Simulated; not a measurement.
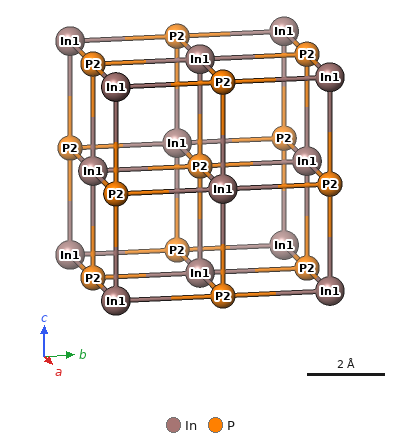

Fig. 1: The structure (ball-and-stick view of the cell 4 times as large as that of the calculation, set on its symmetry axes, seen slightly off an axis; atoms are numbered from 1 in the order of the input). An atom can appear more than once, as a periodic image.

**Run report: InP, single-point calculation**

- system: InP (2 atoms in the cell)
- method: DFT PBE, scalar-relativistic, plane waves, PAW, PAW set soft_1, no spin polarisation

The structure derives from an entry of the Crystallography Open Database. Figures and captions count atoms from 1; the log counts them from 0 in places.

Input:
```yaml
crystal:
  lattice:
    - [0.0, 2.855, 2.855]
    - [2.855, 0.0, 2.855]
    - [2.855, 2.855, 0.0]
  atoms:
    - { symbol: In, position: [0.0, 0.0, 0.0] }
    - { symbol: P, position: [0.5, 0.5, 0.5] }
basis:
  ecutwfc: 420
kpoints:
  mp_grid: { grid: [6, 6, 6] }
hamiltonian:
  xc: pbe
  pseudopotentials: { kind: paw, paw: { folder: soft_1 } }
scf:
  occupations: { method: gaussian, width: 0.1 }
output:
  forces: true
  stress: true
  eigenvalues: true
```

Launched with:
```bash
dft run input.yaml --threads 1 --pin off --max-ram 3072MiB --backend cpu --events-out ev --progress --plain --runs-dir out
```

Output:
```
Engine: dft, aarch64-unknown-linux-gnu
Pseudopotentials: kind: paw
Pseudopotential: In, paw, valence charge 13, recommended cutoff 420 eV (normal), [file]
Pseudopotential: P, paw, valence charge 5, recommended cutoff 420 eV (normal), [file]
Functional definition: PBE
  parameter kappa = 0.804
  parameter beta = 0.06672455060314922
  exchange = pbe_x(kappa = kappa, mu = beta*pi^2/3)
  correlation = pbe_c(beta = beta)
Crystal: 2 atoms, lattice volume = 46.542 Å³
Basis set: ecut = 420 eV, 941 PW (Γ), exchange–correlation on 54×54×54 points (8 copies of the dense FFT grid, shifted against one another)
Bands: 13, of which v1, the nominal top of the filled ones, is band 9 counted from 1 (8 counted from 0)
Symmetry: 48 space group operations
Space group: Fm-3m (ITA 225), of the structure as read, at distance tolerance 3.6e-5 Å
k-points: 16 of 216
Non-local potential: In, projectors of the file, l = 0: 2, l = 1: 2, l = 2: 2, l = 3: 1
Non-local potential: P, projectors of the file, l = 0: 2, l = 1: 2, l = 2: 1
PAW form: soft (Blöchl's): semilocal exchange-correlation on the pseudo side does not see the compensation charge
PAW one-centre angular grid: In, 590 points (default); XC on 64 Gauss nodes
PAW one-centre angular grid: P, 110 points (default); XC on 64 Gauss nodes
Initial density: superposition of atomic densities (chi_scale 0.1, normalization cell, long waves kept (reshape's long-wave potential 0.00 eV rms))
Initial wavefunctions: pseudopotential atomic-orbital guess
Functional: x = pbe(κ = 0.804, μ = 0.2195149727645171), c = pbe(β = 0.06672455060314922)
SCF iter   1: F=—  HF=-6353.613948 eV  |F-HF|=—  |Δ(HF+E_count)|=         —  Δρ=2.27e-2  dr2=3.49e-1  ethr=3.10e-3  ⟨swp⟩=6.1  Hψ=1346  notcnv=0
preconditioner: auto → Kerker (q_TF=auto, 2.329 Å⁻¹)  [metal: Δε(μ)=0.057 eV  Ē_g=14.007 eV  σ=0.100 eV  W_gap=0.31  n_scr=14 (ndim 8)  ℏωp=23.1 eV  f_vac=0.000  D(μ)=2.18/eV (n_scr^D=14)]
SCF iter   2: F=—  HF=-6353.546668 eV  |F-HF|=—  |Δ(HF+E_count)|=   6.73e-2  Δρ=1.39e-2  dr2=1.06e-1  ethr=1.94e-3  ⟨swp⟩=2.0  Hψ=390  notcnv=0
preconditioner: auto → none  [insulator: Δε(μ)=0.123 eV  Ē_g=14.170 eV  σ=0.100 eV  W_gap=0.50  n_scr=14 (ndim 8)  ℏωp=23.1 eV  f_vac=0.000  D(μ)=2.12/eV (n_scr^D=14)  ε∞_Penn≈3.7]
SCF iter   3: F=—  HF=-6353.531848 eV  |F-HF|=—  |Δ(HF+E_count)|=   1.48e-2  Δρ=1.75e-3  dr2=2.41e-3  ethr=5.90e-4  ⟨swp⟩=2.1  Hψ=311  notcnv=0
SCF iter   4: F=—  HF=-6353.531877 eV  |F-HF|=—  |Δ(HF+E_count)|=   2.97e-5  Δρ=4.92e-4  dr2=1.91e-4  ethr=1.34e-5  ⟨swp⟩=2.6  Hψ=380  notcnv=0
SCF iter   5: F=—  HF=-6353.531803 eV  |F-HF|=—  |Δ(HF+E_count)|=   7.41e-5  Δρ=9.61e-5  dr2=3.87e-6  ethr=1.06e-6  ⟨swp⟩=2.0  Hψ=356  notcnv=0
SCF iter   6: F=—  HF=-6353.531792 eV  |F-HF|=—  |Δ(HF+E_count)|=   1.19e-5  Δρ=1.44e-5  dr2=9.45e-8  ethr=5.56e-10  ⟨swp⟩=6.4  Hψ=1239  notcnv=0
SCF iter   7: F=-6353.531792 eV  HF=-6353.531792 eV  |F-HF|=2.53e-9  |Δ(HF+E_count)|=   1.13e-7  Δρ=3.55e-6  dr2=6.17e-9  ethr=5.25e-10  ⟨swp⟩=3.0  Hψ=711  notcnv=0
SCF 1 converged in 7 iterations: F = -6353.531792 eV  dr2 = 6.17e-9
  greatest PAW one-centre occupation: 0.982 electrons in one spin orbital (limit 2), on the In atom at site 0 (counted from 0), in its partial waves of l = 2
SCF converged after 7 iterations
Free energy (F): -6353.531792 eV
Harris-Foulkes:  -6353.531792 eV  (|F-HF|=2.53e-9)
Internal energy: -6353.521533 eV  (E = F + TS)
E sigma→0 (E₀):  -6353.526662 eV
Entropy (-TS):   -0.010259 eV (-5.129 meV/atom)
Fermi energy:    7.947129 eV
--- Per-component energies (eV) ---
  E_band       = -32.333120
  E_kinetic    = 282.306299
  E_local      = -1186.337865  (includes V_loc(G=0)·N_el)
  E_nonlocal   = 359.690814
  E_hartree    = 472.084386
  E_xc         = -213.850377
  E_vxc        = -147.833737  (∫ρ·V_xc dr)
  E_paw        = -4767.249862  (= ΣΔE_a)
  E_vpaw       = -284.325969  (= ΣTr[D̂ρ^β])
  E_aug_tail   = 0.000144  (compensation charges beyond the density's cutoff)
  E_ewald      = -1300.165069
  E_smearing   = -0.010259  (= −TS)
  E_closure    = -0.000000  (closes the sum)
  Σ components = -6353.531792   (vs F -6353.531792, Δ=0.00e0)
--- Forces (eV/Å), atoms counted from 1 ---
  atom   1  In    -0.00000000     0.00000000    -0.00000000
  atom   2  P      0.00000000     0.00000000     0.00000000
  max |Σ_I F_I| component: 1.54e-30 eV/Å
--- Stress (GPa, compression-positive) ---
       -5.056165      -0.000000       0.000000
       -0.000000      -5.056165       0.000000
        0.000000       0.000000      -5.056165
  P = ⅓ Tr σ = -5.0562 GPa (-50.562 kbar)
--- Band table (eV; the first three rows and the last of 16) ---
  k-point 0: bands = ["-6.1141", "-6.1141", "-6.0999", "-6.0999", "-6.0999", "-3.4146", "7.7284", "7.7284", "7.7284", "7.7919", "15.0259", "15.0259", "15.0259"]
  k-point 1: bands = ["-6.1240", "-6.1240", "-6.1000", "-6.0861", "-6.0861", "-3.1103", "5.2915", "7.7766", "7.7766", "9.7712", "13.5956", "13.8366", "13.8366"]
  k-point 2: bands = ["-6.1468", "-6.1468", "-6.1020", "-6.0554", "-6.0554", "-2.2946", "2.9867", "7.9383", "7.9383", "10.4632", "12.0911", "12.0911", "12.6750"]
  k-point 15: bands = ["-6.2920", "-6.1102", "-6.1044", "-6.0496", "-6.0171", "-0.7721", "3.7812", "4.0162", "5.1349", "8.8184", "13.3116", "13.6875", "15.8516"]
```

Results in brief:

- outcome: converged
- space group (tolerance 0.01 Å): Fm-3m (225)
- electrons treated: 18
- free energy: −6353.5318 eV
- Fermi energy: 7.947 eV
- gap on the k-point mesh: none (metallic)
- pressure: −5.06 GPa
- largest force (length of the vector): under 0.001 eV/Å
- hardware: 1 thread of Arm Neoverse V2, 24 GiB of memory available, shared host
- wall time: 0.88 s
- peak memory: 0.27 GiB

Notes:

The cell is under a tension of 5.1 GPa at this level, so it is not at its equilibrium volume.
